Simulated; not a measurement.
## A test for a periodic distortion in a T-VS2 monolayer in a cell of 4 units

Aim: test whether a periodic distortion survives relaxation in a T-VS2 monolayer in a cell of 4 units, and see what it does to the bands.

Program: an electronic-structure code. Level of theory: DFT, PBEsol, plane-wave PAW, default files, scalar-relativistic. Results are calculated unless marked as measured.

**1. The starting structure**

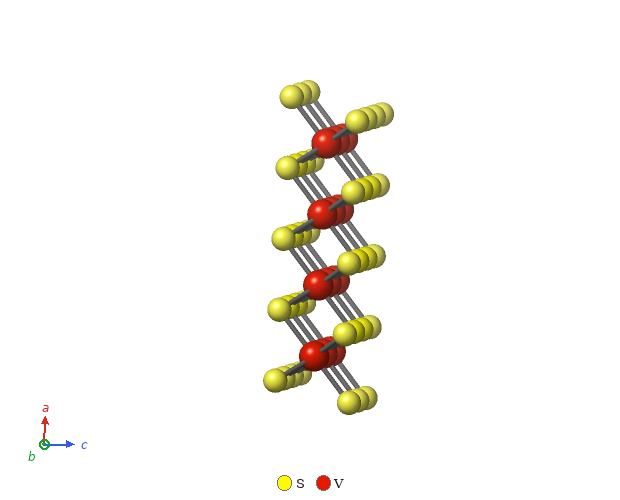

Start, viewed from the side, with the c axis across the page; sulfur yellow, vanadium red. 3×2×1 cells are drawn. Some periodic images of atoms are drawn too.

The cell holds 3 atoms: 2 S and 1 V. Cell: a = 3.270 Å, b = 3.270 Å, c = 17.840 Å, α = 90.0°, β = 90.0°, γ = 120.0°. It derives from VS2. How the cell was made: sheets cut from a layered crystal; 1 sheet. Regions: L1, 1 atom (1 S); L2, 1 atom (1 V); L3, 1 atom (1 S). Vacuum lies along c.

Coordinates:

```cif
data_structure
_symmetry_space_group_name_H-M 'P 1'
_symmetry_Int_Tables_number 1
_cell_length_a 3.2697
_cell_length_b 3.2697
_cell_length_c 17.8405
_cell_angle_alpha 90.000
_cell_angle_beta 90.000
_cell_angle_gamma 120.000
_cell_volume 165.17
loop_
_atom_site_label
_atom_site_type_symbol
_atom_site_fract_x
_atom_site_fract_y
_atom_site_fract_z
_atom_site_occupancy
S1 S 0.33333 0.66667 0.57961 1
V2 V 0.00000 0.00000 0.50000 1
S3 S 0.66667 0.33333 0.42039 1
```

**2. The plain sheet**

The plain sheet, as typed and not relaxed, is the reference.

Input file input.yaml:

```yaml
crystal:
  lattice:
    - [3.269665228, 0.0, 0.0]
    - [-1.634832614, 2.831613149, 0.0]
    - [0.0, 0.0, 17.8404779263]
  atoms:
    - { symbol: S, position: [0.333333333, 0.666666667, 0.579607675] }
    - { symbol: V, position: [0.0, 0.0, 0.5], spin: 2.0 }
    - { symbol: S, position: [0.666666667, 0.333333333, 0.420392325] }
magnetization:
  spin_polarized: true
kpoints:
  mp_grid: { grid: [18, 18, 1] }
  band_path:
    path:
      - [0.3333333333333, 0.3333333333333, 0.0]
      - [0.0, 0.0, 0.0]
      - [0.5, 0.0, 0.0]
      - [0.3333333333333, 0.3333333333333, 0.0]
    npoints: 20
scf:
  occupations: { method: fermi_dirac, width: 0.02 }
  n_extra_bands: 8
hamiltonian:
  xc: pbesol
  pseudopotentials: { kind: paw }
output:
  forces: true
  write_potential: true
  volumetric_format: []
  dos:
    projected: true
    de: 0.05
    e_range: [-30, 12]
    method: { smearing: { sigma: 0.08, scheme: gaussian } }
  fatbands: true
```

The run is started by

```sh
$ dft run input.yaml --threads 8 --pin off --max-ram 14336MiB --backend cpu --events-out ev --progress --plain --runs-dir out
```

Numbers of over 12 decimals in the logs are rounded to 6 here.

Output:

```text
scf.n_extra_bands = 8 over 13 filled bands (N_el = 25.0): the run solves 21 bands
Engine: dft, aarch64-unknown-linux-gnu
Pseudopotentials: kind: paw
Pseudopotential: S, paw, valence charge 6, recommended cutoff 420 eV (normal), S.paw
Pseudopotential: V, paw, valence charge 13, recommended cutoff 420 eV (normal), V.paw
Functional definition: PBEsol
  exchange = pbesol_x
  correlation = pbesol_c
Crystal: 3 atoms, lattice volume = 165.175 Å³
Basis set: ecut = 420 eV, 3299 PW (Γ), exchange–correlation on 48×48×240 points (8 copies of the dense FFT grid, shifted against one another)
Bands: 21, of which v1, the nominal top of the filled ones, is band 13 counted from 1 (12 counted from 0)
Symmetry: 12 space group operations
Space group: P-3m1 (ITA 164), of the structure as read, at distance tolerance 5.5e-5 Å
Magnetic group: BNS 164.85 (UNI 1315), of the structure as read, at distance tolerance 5.5e-5 Å
k-points: 37 of 324
Non-local potential: S, projectors of the file, l = 0: 2, l = 1: 2, l = 2: 2
Non-local potential: V, projectors of the file, l = 0: 3, l = 1: 2, l = 2: 3, l = 3: 1
PAW form: soft (Blöchl's): semilocal exchange-correlation on the pseudo side does not see the compensation charge
PAW frozen core: S, regenerated for the run's functional, and the local potential with it (the file was generated under x = pbe(κ = 0.804, μ = 0.219515), c = pbe(β = 0.066725))
PAW frozen core: V, regenerated for the run's functional, and the local potential with it (the file was generated under x = pbe(κ = 0.804, μ = 0.219515), c = pbe(β = 0.066725))
PAW one-centre angular grid: S, 110 points (default); XC on 64 Gauss nodes
PAW one-centre angular grid: V, 590 points (default); XC on 64 Gauss nodes
Initial density: superposition of atomic densities (neutral atoms: chi_scale 0, normalization atom)
Starting moments: Σ|m| = 2 μB on 1 of 3 sites
Initial wavefunctions: pseudopotential atomic-orbital guess
Functional: x = pbesol(κ = 0.804, μ = 0.123457), c = pbesol(β = 0.046)
SCF iter   1: F=—  HF=-4659.267965 eV  |F-HF|=—  |Δ(HF+E_count)|=         —  Δρ=4.76e-2 (↑4.76e-2 ↓1.87e-2)  dr2=3.14e0  dr2_m=1.33e0  M=0.584 μB ∫|m|=0.697 μB  β_m=0.30  ethr=3.10e-3  ⟨swp⟩=9.4  Hψ=10474  notcnv=0
Mixer restart at iter 1: flushing history
preconditioner: auto → LDOS  [metal: Δε(μ)=0.016 eV  Ē_g=10.351 eV  σ=0.020 eV  W_gap=0.19  n_scr=10 (ndim 8)  ℏωp=11.9 eV  f_vac=0.630  D(μ)=2.15/eV (n_scr^D=8)]
spin=Collinear: LDOS preconditioning applied to the charge; magnetization (m = ρ↑ − ρ↓) channel mixes plain (no charge-response kernel on spin).
SCF iter   2: F=—  HF=-4658.145805 eV  |F-HF|=—  |Δ(HF+E_count)|=    1.12e0  Δρ=2.96e-2 (↑2.96e-2 ↓1.33e-2)  dr2=9.76e-1  dr2_m=5.85e-1  M=0.601 μB ∫|m|=0.752 μB  β_m=0.50  ethr=3.10e-3  ⟨swp⟩=2.4  Hψ=2965  notcnv=0  defer=275
SCF iter   3: F=—  HF=-4657.726765 eV  |F-HF|=—  |Δ(HF+E_count)|=   4.19e-1  Δρ=5.50e-3 (↑5.50e-3 ↓4.57e-3)  dr2=2.34e-2  dr2_m=2.87e-2  M=0.607 μB ∫|m|=0.790 μB  β_m=0.58  ethr=3.10e-3  ⟨swp⟩=2.6  Hψ=2315  notcnv=0  defer=275
SCF iter   4: F=—  HF=-4657.736025 eV  |F-HF|=—  |Δ(HF+E_count)|=   9.26e-3  Δρ=1.04e-3 (↑1.04e-3 ↓9.32e-4)  dr2=8.42e-4  dr2_m=9.86e-4  M=0.591 μB ∫|m|=0.767 μB  β_m=0.65  ethr=9.37e-5  ⟨swp⟩=3.1  Hψ=2778  notcnv=0  defer=275
SCF iter   5: F=—  HF=-4657.737542 eV  |F-HF|=—  |Δ(HF+E_count)|=   1.52e-3  Δρ=1.85e-4 (↑1.36e-4 ↓1.85e-4)  dr2=8.47e-5  dr2_m=9.83e-6  M=0.586 μB ∫|m|=0.760 μB  β_m=0.74  ethr=3.37e-6  ⟨swp⟩=2.6  Hψ=2656  notcnv=0  defer=282
SCF iter   6: F=—  HF=-4657.737657 eV  |F-HF|=—  |Δ(HF+E_count)|=   1.15e-4  Δρ=5.53e-5 (↑3.51e-5 ↓5.53e-5)  dr2=1.92e-6  dr2_m=2.65e-6  M=0.585 μB ∫|m|=0.756 μB  β_m=0.87  ethr=3.39e-7  ⟨swp⟩=2.4  Hψ=2292  notcnv=0  defer=282
SCF iter   7: F=—  HF=-4657.737663 eV  |F-HF|=—  |Δ(HF+E_count)|=   5.67e-6  Δρ=2.78e-5 (↑2.78e-5 ↓1.86e-5)  dr2=3.37e-7  dr2_m=7.39e-7  M=0.584 μB ∫|m|=0.753 μB  β_m=0.94  ethr=7.68e-9  ⟨swp⟩=2.5  Hψ=2581  notcnv=0  defer=282
SCF iter   8: F=—  HF=-4657.737664 eV  |F-HF|=—  |Δ(HF+E_count)|=   7.69e-7  Δρ=5.44e-6 (↑2.40e-6 ↓5.44e-6)  dr2=4.73e-8  dr2_m=1.56e-8  M=0.583 μB ∫|m|=0.752 μB  β_m=0.92  ethr=1.35e-9  ⟨swp⟩=2.1  Hψ=2558  notcnv=0  defer=282
SCF iter   9: F=—  HF=-4657.737664 eV  |F-HF|=—  |Δ(HF+E_count)|=   1.28e-8  Δρ=1.80e-6 (↑1.80e-6 ↓9.93e-7)  dr2=3.35e-9  dr2_m=1.98e-9  M=0.583 μB ∫|m|=0.752 μB  β_m=0.90  ethr=1.89e-10  ⟨swp⟩=2.1  Hψ=2475  notcnv=0  defer=282
SCF iter  10: F=-4657.737664 eV  HF=-4657.737664 eV  |F-HF|=2.07e-10  |Δ(HF+E_count)|=   3.32e-9  Δρ=2.97e-7 (↑2.01e-7 ↓2.97e-7)  dr2=4.17e-10  dr2_m=4.34e-11  M=0.583 μB ∫|m|=0.752 μB  ethr=1.34e-11  ⟨swp⟩=15.2  Hψ=12518  notcnv=0
SCF 1 converged in 10 iterations: F = -4657.737664 eV  dr2 = 4.17e-10
  greatest PAW one-centre occupation: 1.000 electrons in one spin orbital (limit 2), on the V atom at site 1 (counted from 0), in its partial waves of l = 0
WARN: The output density's exchange-correlation potential varies sharply where the density is thin. Do not read a vacuum level from v_tot or v_xc, or from such a field of the output density. On a cell that repeats whose density bears no net charge and no dipole along the vacuum's axis use v_es (v_loc + v_h of the components); under efield.dipole_correction with no amplitude use v_es + v_field, which holds any externa [...]
NSCF: frozen V_eff on 61 k-points
SCF converged after 10 iterations
Magnetization: 0.5832 μB (12.7916 up, 12.2084 down)
Absolute magnetization: 0.7517 μB (∫|ρ↑−ρ↓|, with the PAW one-centre terms)
Spin contamination: 0.0173 ħ² per cell (⟨S²⟩ above its minimum at these occupations)
Per-site moments (μB) at R_I (Å): [(-0.026458, 0.974465), (0.530936, 0.974465), (-0.026458, 0.974465)]
Free energy (F): -4657.737664 eV
Harris-Foulkes:  -4657.737664 eV  (|F-HF|=2.07e-10)
Internal energy: -4657.735494 eV  (E = F + TS)
E sigma→0 (E₀):  -4657.736579 eV
Entropy (-TS):   -0.002170 eV (-0.723 meV/atom)
Fermi energy:    -1.051280 eV
--- Per-component energies (eV) ---
  E_band       = -476.255648
  E_kinetic    = 547.054759
  E_local      = -12654.114207  (includes V_loc(G=0)·N_el)
  E_nonlocal   = 11.776896
  E_hartree    = 6081.376662
  E_xc         = -320.924451
  E_vxc        = -338.483269  (∫ρ·V_xc dr)
  E_paw        = -2253.476662  (= ΣΔE_a)
  E_vpaw       = -205.244965  (= ΣTr[D̂ρ^β])
  E_aug_tail   = 0.000261  (compensation charges beyond the density's cutoff)
  E_ewald      = 3930.297672
  E_core_change = 0.273578  (= ΣΔE_core)
  E_smearing   = -0.002170  (= −TS)
  E_closure    = 0.000000  (closes the sum)
  Σ components = -4657.737664   (vs F -4657.737664, Δ=0.00e0)
--- Forces (eV/Å), atoms counted from 1 ---
  atom   1  S      0.00000000    -0.00000000    -0.09193225
  atom   2  V     -0.00000000     0.00000000     0.00000000
  atom   3  S     -0.00000000     0.00000000     0.09193225
  max |Σ_I F_I| component: 2.78e-17 eV/Å
--- Band table (eV; the first three rows and the last of 74) ---
  k-point 0 ↑: bands = [... 9 lower, -2.8222, -1.5467, -1.5467, -0.9354, -0.8162, -0.8162, 2.2028, 2.2028, ... 4 higher]
  k-point 1 ↑: bands = [... 9 lower, -2.7040, -1.7676, -1.6982, -1.1219, -0.6857, -0.6059, 2.0270, 2.1633, ... 4 higher]
  k-point 2 ↑: bands = [... 9 lower, -2.5075, -2.3387, -1.9831, -1.2434, -0.4667, -0.4149, 1.6453, 2.0689, ... 4 higher]
  k-point 36 ↓: bands = [... 9 lower, -4.1852, -3.7607, -3.7607, -0.1370, 0.1803, 0.1803, 1.7680, 1.7680, ... 4 higher]
```

Elapsed: 3.9 s, on 8 threads of Arm Neoverse V2, shared host; peak memory 0.69 GiB; 28 s of CPU time.

Numbers from this step:

- free energy: -4657.7377 eV
- energy at zero smearing: -4657.7366 eV
- smearing term TS: 0.002170 eV
- Fermi energy: -1.051 eV
- magnetization: 0.5832 μB
- absolute magnetization: 0.7517 μB
- site moments: -0.02646, 0.5309, -0.02646 μB
- symmetry operations: 12
- zero of energy: Fermi level
- share of occupied states in no projected shell: 0.0114 of the occupied states in the window
- DOS at the Fermi level: 1.513 states/eV/cell
- work function, upper face: 5.641 eV
- work function, lower face: 5.641 eV

Electronic bands along the path, in eV, zero at the Fermi level; # counts the bands kept:

| point | up #4 | up #6 | up #7 | up #8 | down #4 | down #5 | down #6 | down #7 |
| --- | --- | --- | --- | --- | --- | --- | --- | --- |
| K | -2.81 | 0.31 | 0.70 | 0.70 | -2.71 | -2.71 | 0.91 | 1.23 |
| Γ | -0.49 | 0.12 | 0.23 | 0.23 | 0.09 | 0.09 | 0.19 | 0.19 |
| M | -2.25 | -0.82 | 0.46 | 0.97 | -2.23 | -1.44 | -0.35 | 1.06 |
| K | -2.81 | 0.31 | 0.70 | 0.70 | -2.71 | -2.71 | 0.91 | 1.23 |

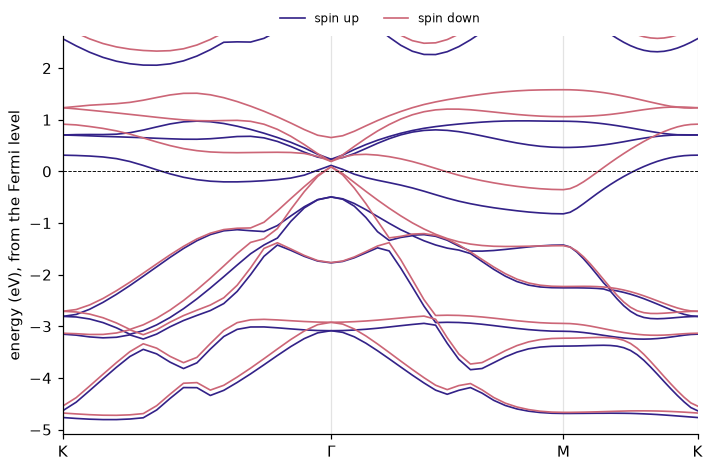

Electronic bands along the path; the two colours are the two spins.

From the Fermi level. The planar mean, electrostatic potential by z:

| z (Å) | planar mean, electrostatic potential (eV) |
| --- | --- |
| 0 | 5.64 |
| 2 | 5.64 |
| 4 | 5.64 |
| 6 | 5.22 |
| 8 | -6.81 |
| 10 | -7.31 |
| 12 | 5.39 |
| 14 | 5.64 |
| 16 | 5.64 |

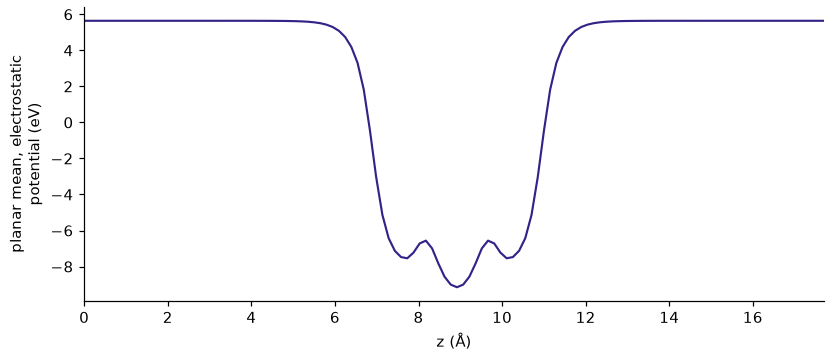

Planar mean, electrostatic potential against z.

The spectra weight each projected shell by its atomic cross section (Dirac–Hartree–Slater) and angular factor, for unpolarised light with the analyser at 54.7° from the beam. Broadening, on top of any smearing of the DOS itself: a Gaussian of 0.15 eV and a Lorentzian of 0.2 eV plus 0.08 times the binding energy (full widths), Fermi edge at 77 K. Each atom is damped by exp[−depth/(λ cos θ)], θ = 75° from the normal, λ from the universal curve. Curves are cut 10 eV under the photon energy, above any shell that the free atom's threshold puts out of reach, or at the lower edge of the window: 11.2 eV at 21.2 eV, 15.8 eV at 40.8 eV, 15.8 eV at 1253.6 eV, 15.8 eV at 1486.7 eV and 15.8 eV at 8047.8 eV. Dipole terms alone, which is rough above 3 keV; no background, satellites or final-state effects.

Share of each shell in the spectrum's area (%), by photon energy:

| shell | 21.2 eV | 40.8 eV | 1253.6 eV | 1486.7 eV | 8047.8 eV |
| --- | --- | --- | --- | --- | --- |
| S 3s | 0.0 | 12.8 | 51.0 | 55.0 | 83.4 |
| S 3p | 59.9 | 20.2 | 37.4 | 34.9 | 11.5 |
| V 4s | 0.1 | 0.3 | 1.7 | 1.9 | 4.3 |
| V 3d | 40.0 | 66.7 | 9.6 | 8.0 | 0.7 |

This run is spin-polarised, with a net moment of 0.58 μB a cell. At the Fermi level the DOS is 1.51 states/eV a cell, and on the broadened curves V 3d holds 75 % of the total there.

[end of part 1 of 4]

[Logs are printed without paths, hosts, clocks, repeated set-up lines and the standing remarks that a program may print on its own settings, such as how far it seeks lower states.]

[Hosts, paths, dates, database ids (printed as entryN), source tags and the programs' standing remarks are cut or masked in the printed files.]

[Maps of the electrostatic potential energy from the program leave out the sawtooth potential of an applied field or a dipole correction, so their vacuum need not be flat; work functions include it.]
